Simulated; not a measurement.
# Single-point calculation, with input and output: CoO

System: CoO (I4/mmm, 2 atoms in the cell).
Method: DFT PBE+U, scalar-relativistic, plane waves, PAW, Ueff = 3.3 eV on Co d, spin-polarised.

The structure derives from an entry of the Crystallography Open Database. Figures and captions count atoms from 1; the log counts them from 0 in places.

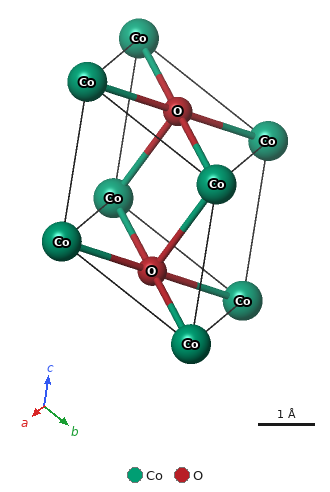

*The structure as given in the input (ball-and-stick view of the cell of the calculation, seen slightly off an axis). An atom can appear more than once, as a periodic image.*

**Input**
```yaml
crystal:
  lattice:
    - [-1.5080004432, 1.5080004432, 2.1072503604]
    - [1.5080004432, -1.5080004432, 2.1072503604]
    - [1.5080004432, 1.5080004432, -2.1072503604]
  atoms:
    - { symbol: Co, position: [0.0, 0.0, 0.0], spin: 3.0 }
    - { symbol: O, position: [0.5, 0.5, 0.0] }
basis:
  ecutwfc: 420
  ecutrho_ratio: 4
kpoints:
  mp_grid: { grid: [10, 10, 10] }
hamiltonian:
  xc: pbe
  hubbard: { sites: [{ species: Co, l: d, u_eff: 3.3 }] }
scf:
  occupations: { method: gaussian, width: 0.05 }
  lower_state_search: "off"
output:
  forces: true
  stress: true
  eigenvalues: true
  populations: true
  hubbard: { sites: [{ species: Co, l: d }] }
magnetization:
  spin_polarized: true
checkpoint:
  read: start.run
  write: ck
  compress: false
  write_wavefunctions: false
  write_every: 100000
```

Command:
```bash
dft run input.yaml --threads 4 --pin off --max-ram 8192MiB --backend cpu --events-out ev --progress --plain --runs-dir out
```

**Output**
```
checkpoint.read: the saved state is not known to keep all of this run's symmetry; the run is made under 4 of its 16 symmetry operations, on 282 k-points of its mesh in the place of 102
Co: projections on atomic orbitals take those of the free atom [Ne] 3s2 3p6 3d7 4s2, of charge +0.00 (hamiltonian.pseudopotentials.projection_atoms); the dataset's partial waves leave at most 1.4e-6 of an orbital's norm unspanned inside its sphere
O: projections on atomic orbitals take those of the free atom [He] 2s2 2p4, of charge +0.00 (hamiltonian.pseudopotentials.projection_atoms); the dataset's partial waves leave at most 1.9e-8 of an orbital's norm unspanned inside its sphere
Engine: dft, aarch64-unknown-linux-gnu
Pseudopotentials: kind: paw
Pseudopotential: Co, paw, valence charge 17, recommended cutoff 420 eV (normal), Co.paw
Pseudopotential: O, paw, valence charge 6, recommended cutoff 420 eV (normal), O.paw
Functional definition: PBE
  parameter kappa = 0.804
  parameter beta = 0.06672455060314922
  exchange = pbe_x(kappa = kappa, mu = beta*pi^2/3)
  correlation = pbe_c(beta = beta)
Crystal: 2 atoms, lattice volume = 19.168 Å³
Basis set: ecut = 420 eV, 339 PW (Γ), exchange–correlation on 48×48×48 points (8 copies of the dense FFT grid, shifted against one another)
Bands: 17, of which v1, the nominal top of the filled ones, is band 12 counted from 1 (11 counted from 0)
Symmetry: 4 space group operations
k-points: 282 of 1000
Non-local potential: Co, projectors of the file, l = 0: 3, l = 1: 2, l = 2: 3, l = 3: 1
Non-local potential: O, projectors of the file, l = 0: 2, l = 1: 2, l = 2: 1
PAW form: soft (Blöchl's): semilocal exchange-correlation on the pseudo side does not see the compensation charge
PAW one-centre angular grid: Co, 590 points (default); XC on 64 Gauss nodes
PAW one-centre angular grid: O, 110 points (default); XC on 64 Gauss nodes
Initial density: read from a saved state, or passed on in memory by an earlier SCF of this step, an earlier step, the calling program or the single point that the run made first
Stability of the state it starts from, as read at its close in the collinear treatment: read near zero (lowest Ritz value 0.052 of the free energy's curvature over one without interaction, by its minimisation under the symmetry group of the SCF that read it); nothing settles its magnetic order
Starting moments: Σ|m| = 3 μB on 1 of 2 sites; this step starts from the density that it was given
Initial wavefunctions: pseudopotential atomic-orbital guess
Functional: x = pbe(κ = 0.804, μ = 0.2195149727645171), c = pbe(β = 0.06672455060314922)
iter 1 solved again at ethr=6.25e-9 eV; its pass at ethr=3.10e-3 eV (dr2=1.44e-6 eV) is discarded
SCF iter   1: F=—  HF=-5691.384449 eV  |F-HF|=—  |Δ(HF+E_count)|=         —  Δρ=4.90e-5 (↑4.90e-5 ↓1.57e-5)  dr2=7.63e-7  dr2_m=6.27e-8  M=3.000 μB ∫|m|=3.007 μB  β_m=0.30  ethr=6.25e-9  ⟨swp⟩=3.3  Hψ=71273  notcnv=0
preconditioner: auto → none  [insulator: Δε(μ)=1.175 eV  Ē_g=14.852 eV  σ=0.050 eV  W_gap=1.00  n_scr=8 (ndim 8)  ℏωp=32.8 eV  f_vac=0.000  D(μ)=0.00/eV (n_scr^D=0)  ε∞_Penn≈5.9]
iter 2 did not close the SCF: its close was put off for a magnetic moment that had not settled (scf_convergence_deferred on its scf_iter line)
SCF iter   2: F=-5691.384449 eV  HF=-5691.384449 eV  |F-HF|=1.34e-8  |Δ(HF+E_count)|=   1.47e-7  Δρ=2.40e-5 (↑2.18e-5 ↓2.40e-5)  dr2=7.91e-8  dr2_m=5.19e-8  M=3.000 μB ∫|m|=3.007 μB  β_m=0.32  ethr=4.35e-10  ⟨swp⟩=4.1  Hψ=40076  notcnv=0
SCF iter   3: F=-5691.384449 eV  HF=-5691.384449 eV  |F-HF|=2.55e-8  |Δ(HF+E_count)|=   1.70e-8  Δρ=1.48e-5 (↑1.48e-5 ↓1.39e-5)  dr2=1.67e-8  dr2_m=2.80e-8  M=3.000 μB ∫|m|=3.007 μB  ethr=3.44e-10  ⟨swp⟩=1.9  Hψ=28613  notcnv=0
SCF 1 converged in 3 iterations: F = -5691.384449 eV  dr2 = 1.67e-8
  greatest PAW one-centre occupation: 1.004 electrons in one spin orbital (limit 2), on the Co atom at site 0 (counted from 0), in its partial waves of l = 1
SCF converged after 3 iterations
Magnetization: 3.0000 μB (13.0000 up, 10.0000 down)
Absolute magnetization: 3.0058 μB (∫|ρ↑−ρ↓|, with the PAW one-centre terms)
Spin contamination: 0.0032 ħ² per cell (⟨S²⟩ above its minimum at these occupations)
Per-site moments (μB) at R_I (Å): [(2.589732142555641, 0.8692407736650001), (0.23319207846796758, 0.8692407736650001)]
Free energy (F): -5691.384449 eV
Harris-Foulkes:  -5691.384449 eV  (|F-HF|=2.55e-8)
Internal energy: -5691.384449 eV  (E = F + TS)
E sigma→0 (E₀):  -5691.384449 eV
Fermi energy:    14.299336 eV
--- Per-component energies (eV) ---
  E_band       = -313.504133
  E_kinetic    = 617.735481
  E_local      = -3420.488368  (includes V_loc(G=0)·N_el)
  E_nonlocal   = 514.885987
  E_hartree    = 1404.172766
  E_xc         = -228.949881
  E_vxc        = -294.211816  (∫ρ·V_xc dr)
  E_hubbard    = 0.519908  (on-site DFT+U / exact-exchange correction)
  E_vhub       = -10.980276  (the Hubbard potential's part of the band-sum identity)
  E_paw        = -1677.273257  (= ΣΔE_a)
  E_vpaw       = -528.795306  (= ΣTr[D̂ρ^β])
  E_aug_tail   = 0.002497  (compensation charges beyond the density's cutoff)
  E_ewald      = -2901.989581
  E_smearing   = -0.000000  (= −TS)
  E_closure    = -0.000000  (closes the sum)
  Σ components = -5691.384449   (vs F -5691.384449, Δ=0.00e0)
--- Forces (eV/Å), atoms counted from 1 ---
  atom   1  Co     0.00000000     0.00000000     0.00000000
  atom   2  O      0.00000000     0.00000000     0.00000000
  max |Σ_I F_I| component: 0.00e0 eV/Å
--- Stress (GPa, compression-positive) ---
        8.898111       0.000000      -0.908735
        0.000000      10.352461       0.000000
       -0.908577       0.000000      11.905813
  P = ⅓ Tr σ = 10.3855 GPa (103.855 kbar)
--- Band table (eV; the first three rows and the last of 564) ---
  k-point 0 ↑: bands = ["-83.0923", "-46.8809", "-46.1147", "-46.0554", "-5.9557", "8.2296", "8.8815", "8.8962", "9.5007", "9.5291", "11.1824", "11.2444", "11.2715", "15.0636", "30.7259", "31.8151", "32.1856"]
  k-point 1 ↑: bands = ["-83.0920", "-46.8829", "-46.1165", "-46.0578", "-5.8161", "8.1924", "8.2021", "8.9235", "9.4026", "9.4293", "11.2415", "11.3120", "11.3731", "16.0557", "29.0204", "30.9872", "31.2392"]
  k-point 2 ↑: bands = ["-83.0908", "-46.8881", "-46.1212", "-46.0639", "-5.4692", "7.1428", "8.1334", "9.0051", "9.2237", "9.3044", "11.2585", "11.3245", "11.5034", "18.0137", "27.4366", "28.1029", "29.9371"]
  k-point 281 ↓: bands = ["-79.8128", "-43.3608", "-43.0935", "-43.0609", "-4.0917", "7.7310", "10.3124", "10.3378", "10.4462", "12.1707", "15.5708", "15.9459", "16.2701", "20.8249", "24.6074", "26.3114", "30.3969"]
Occupation matrices written to [file]
--- Löwdin populations: 2 sites ---
  site symbol       q [e]    m [muB]
     0     Co     15.8053     2.6947
     1      O      7.0682     0.3001
  spilling = 0.005501 (of n_electrons = 23.000000)
--- Occupation matrices: 1 shell (run DFT+U table (all-electron-ortho-atomic); ε = 3.70e-3) ---
  Co0 d_3D: site group D4h (4/mmm)
  Co0 d_3D up     Tr n = 4.9886  λ = 0.996 0.996 0.998 0.998 0.999  [5× z2 0.20 (T2g 0.60) Eg(0.40)]
  Co0 d_3D dn     Tr n = 2.2962  λ = 0.054 0.130 0.135 0.988 0.989  [xz 0.69 (T2g 1.00) Eg(0.69) | xy 0.96 (Eg 0.96) B2g(0.96) | z2 0.96 (Eg 0.96) A1g(0.96) | 2× yz 0.48 (T2g 0.96) Eg(0.63)]
  Tr n, λ and their labels are of the run-group-symmetrised matrices; stabiliser: 4 of 32 elements of G0×{1,Θ} (closed), max defect 1.1e-15 at τ = 7.8e-4
```

**File populations.tsv**
```
# site	symbol	l	j	q_up	q_dn
# orbitals = lowdin
# n_electrons = 23.000000
# spilling = 0.005501
# projection_atom_Co: [Ne] 3s2 3p6 3d7 4s2
# projection_atom_O: [He] 2s2 2p4
0	Co	0_3S	-	0.996253	0.996426
0	Co	0_4S	-	0.264973	0.241544
0	Co	1_3P	-	2.999196	2.998770
0	Co	2_3D	-	4.989596	2.318531
1	O	0_2S	-	0.939754	0.901175
1	O	1_2P	-	2.744380	2.482887
```

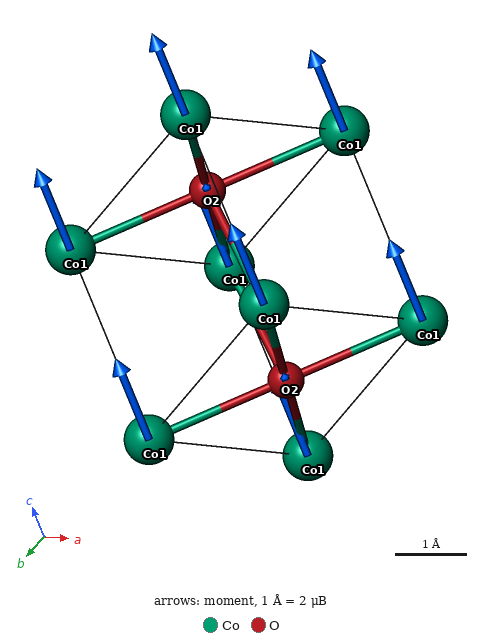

*Magnetic moments of the sites as blue arrows (ball-and-stick view of the cell of the calculation, seen at an oblique angle; atoms are numbered from 1 in the order of the input); small moments hardly show. The run is collinear, so the axis drawn is arbitrary.*

Site moments: Co1 (2.59 μB); O2 (0.23 μB). They are counted near the atoms and needn't add up to the moment of the cell.

**Summary**

| quantity | value |
| --- | --- |
| outcome | converged |
| space group (tolerance 0.01 Å) | I4/mmm (139) |
| electrons treated | 23 |
| free energy | −5691.3844 eV |
| Fermi energy | 14.299 eV |
| gap on the k-point mesh | 1.18 eV |
| net moment of the cell | 3.00 μB |
| integrated absolute moment | 3.01 μB |
| pressure | 10.39 GPa |
| largest force (length of the vector) | under 0.001 eV/Å |
| hardware | 4 threads of Arm Neoverse V1, 24 GiB of memory available, shared host |
| wall time | 4.3 s (CPU time 16 s) |
| peak memory | 0.47 GiB |

**Notes**

Warnings of the run: the state was not tested for a lower one. The cell is under a pressure of 10.4 GPa at this level, so it is not at its equilibrium volume.
